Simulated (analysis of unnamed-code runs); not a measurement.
# Levels of I_Mg in a monolayer of MgI₂

I on a Mg site (I_Mg) in a single layer of MgI₂, cut from the P3̄m1 crystal, in a cell of 27 atoms before the defect (PBEsol). Dots mark filled levels, one electron each.

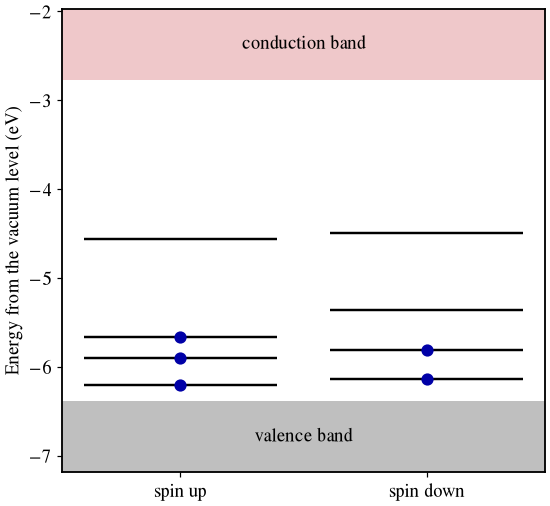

The host's gap runs from 6.39 to 2.77 eV below the vacuum, so it is 3.62 eV wide. Gaps by PBEsol fall short of measured ones as a rule, and spin–orbit coupling, left out here, shifts the band edges too. More than 0.15 eV from its edges the defect has five filled levels, 0.18 eV (spin up), 0.25 eV (spin down), 0.49 eV (spin up), 0.58 eV (spin down) and 0.72 eV (spin up) above the valence edge, and three empty ones, 1.03 eV (spin down), 1.83 eV (spin up) and 1.90 eV (spin down) above the valence edge. With a total moment of 1 μB the two spins have different levels. The neutral defect costs 1.75 eV under I-rich and 6.51 eV under Mg-rich conditions. Only a total moment of 1 μB was run, so a state with another moment may lie lower. One more level (one filled) lies closer to the band edges and is left out, since in such a cell it can't be told from the host's. The layer was cut from the bulk crystal; whether it can stand alone isn't tested. These are one-particle levels of the neutral defect at the zone centre; they show where charge could go, not at which Fermi level the charge changes.

Values given without a source come from calculations.

Measured cost of this study's runs, whether or not they are used above (cutoff 420 eV), all on 1 × NVIDIA GB200 (shared by up to 2 runs) with 32 threads of Arm Neoverse V2, shared host:

| run | level | formula | atoms | charge | k-mesh | wall time |
| --- | --- | --- | --- | --- | --- | --- |
| cell relaxation | PBEsol | MgI2 | 3 | 0 | 9×9×1 | 3.4 s |
| SCF | PBEsol | MgI2 | 27 | 0 | 1×1×1 | 1.5 s |
| SCF | PBEsol | MgI2 | 27 | 0 | 2×2×1 | 1.7 s |
| relaxation of atoms | PBEsol | MgI2 | 27 | 0 | 2×2×1 | 2.7 s |
| SCF and bands | PBEsol | MgI2 | 3 | 0 | 6×6×1 | 2 s |
| relaxation of atoms | PBEsol, spin-polarised | Mg8I19 | 27 | 0 | 2×2×1 | 21 s |
| relaxation of atoms | PBEsol | Mg8I19 | 27 | +1 | 2×2×1 | 7.7 s |
| relaxation of atoms | PBEsol | Mg8I19 | 27 | -1 | 2×2×1 | 8.7 s |
| SCF and DOS | PBEsol, spin-polarised | Mg8I19 | 27 | 0 | 2×2×1 | 11 s |
| SCF and DOS | PBEsol | Mg8I19 | 27 | +1 | 2×2×1 | 4.8 s |
